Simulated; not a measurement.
**Ho⁵⁺: atomic calculation**

Ho⁵⁺ (Z = 67, 62 electrons) in the configuration [Xe] 4f7 6s1 (4f5/2: 6, 4f7/2: 1). Computed at this level: Dirac Kohn-Sham, PBE, spin-unpolarised, spherical densities, finite nucleus (the in-house radial solver).

Input file:
```
Z 67
configuration [Xe] 4f6 4f1 6s1
relativity Dirac
functional pbe,pbe
spin unpolarised
j_filling energy
nucleus finite rms 5.2022 fm
c 137.035999084
```

Energies in input and log are in hartree, lengths in bohr (the nuclear radius in fm).

Output:
```
1s1/2   1   2.0000       -2040.11542773
2s1/2   1   2.0000        -343.95472346
2p1/2   1   2.0000        -327.54292829
2p3/2   1   4.0000        -296.06343325
3s1/2   1   2.0000         -79.64047304
3p1/2   1   2.0000         -72.45555916
3p3/2   1   4.0000         -65.88372672
3d3/2   1   4.0000         -53.55188438
3d5/2   1   6.0000         -52.11751907
4s1/2   1   2.0000         -18.50113570
4p1/2   1   2.0000         -15.63735975
4p3/2   1   4.0000         -14.13202752
4d3/2   1   4.0000          -9.40210390
4d5/2   1   6.0000          -9.12353832
4f5/2   1   6.0000          -3.38119878
4f7/2   1   1.0000          -3.33502362
5s1/2   1   2.0000          -4.54195634
5p1/2   1   2.0000          -3.65832548
5p3/2   1   4.0000          -3.39684136
6s1/2   1   1.0000          -1.71931365
Etot -12620.224781806564
Ekin 13886.00637648665
Encl -30966.159297209902
Eh 4727.991332203799
Exc -268.0631932871113
err 6.5681080254125925e-09
it 14
```

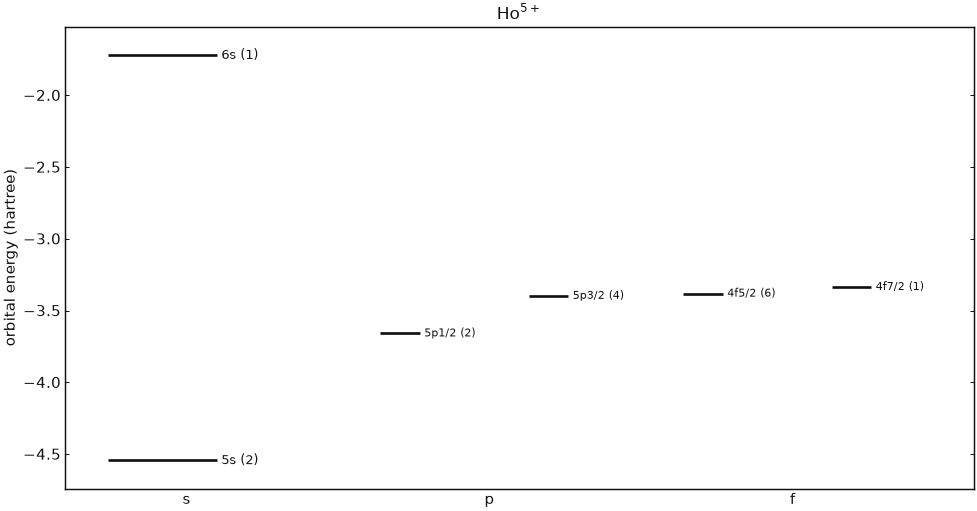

**Figure 1.** The outer levels are drawn (occupations in brackets, the lower j at the left of each column). The highest occupied level is 6s at −1.72 hartree. The highest 5 occupied levels, from the top down, are 6s (−1.72 hartree), 4f7/2 (−3.34 hartree), 4f5/2 (−3.38 hartree), 5p3/2 (−3.40 hartree), 5p1/2 (−3.66 hartree). Spin-orbit splittings: 4f 0.0462 hartree, 5p 0.261 hartree.

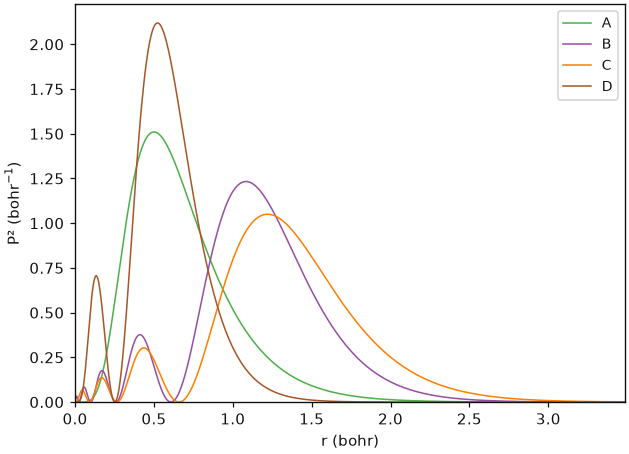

**Figure 2.** The radial probability densities P² (large components) of 4d5/2, 5s, 5p3/2 and 4f5/2. A is 4f5/2; B is 5s; C is 5p3/2; D is 4d5/2. 4d5/2: outer maximum at 0.523 bohr, ⟨r⟩ = 0.589 bohr, 1 node, eigenvalue −248.3 eV; 4f5/2: outer maximum at 0.500 bohr, ⟨r⟩ = 0.683 bohr, 0 nodes, eigenvalue −92.0 eV; 5s: outer maximum at 1.08 bohr, ⟨r⟩ = 1.17 bohr, 4 nodes, eigenvalue −123.6 eV; 5p3/2: outer maximum at 1.22 bohr, ⟨r⟩ = 1.34 bohr, 3 nodes, eigenvalue −92.4 eV. The innermost lobes are too small to be seen at this scale.

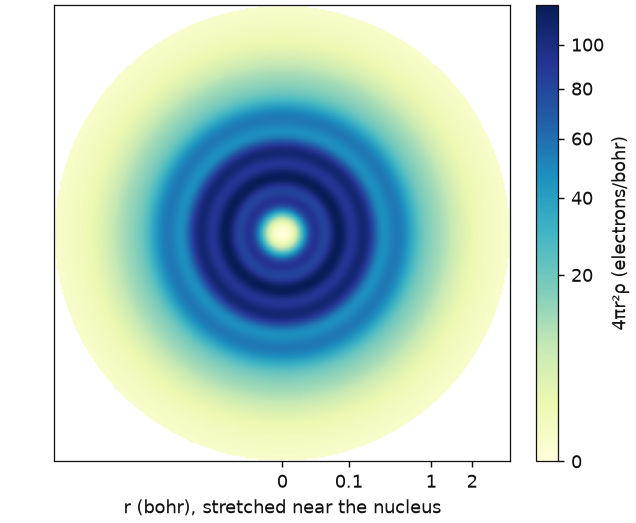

**Figure 3.** The radial density 4πr²ρ as a disc about the nucleus, with the radius drawn as r to the power 0.35. There are 4 maxima, at r = 0.0144, 0.0637, 0.177 and 0.478 bohr, parted by minima at 0.0277, 0.116 and 0.345 bohr, inside which lie 2.0, 11.1 and 29.5 electrons. The configuration has 6 principal shells, so not every shell has a maximum of its own.

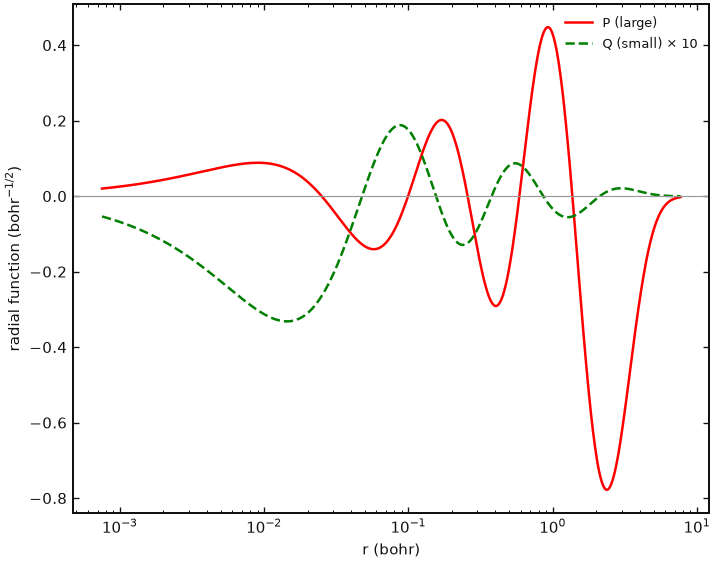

**Figure 4.** The large and small radial components of one occupied spinor. It is 6s1/2. The spinor has κ = −1: the large component has l = 0 and 5 radial nodes (r = 0.0251, 0.0993, 0.257, 0.587 and 1.37 bohr), the small one has l = 1. The small component carries 0.010 % of the norm; ⟨r⟩ = 2.49 bohr and the eigenvalue is −46.8 eV. The nodes of P give n − l − 1 and its extent picks the shell; Q has as many nodes as P for κ < 0 and one more for κ > 0.

Summary:

- outcome: converged
- total energy: −12620.2248 hartree
- kinetic energy: 13886.0064 hartree
- electron–nucleus energy: −30966.1593 hartree
- Hartree energy: 4727.9913 hartree
- exchange–correlation energy: −268.063193 hartree
- radius at density 0.001 e/bohr³: 3.61 bohr
- SCF iterations: 14
- hardware: 1 CPU thread, shared host

Cost: the run behind this took 0.19 s (wall time) on one thread (processor not recorded).
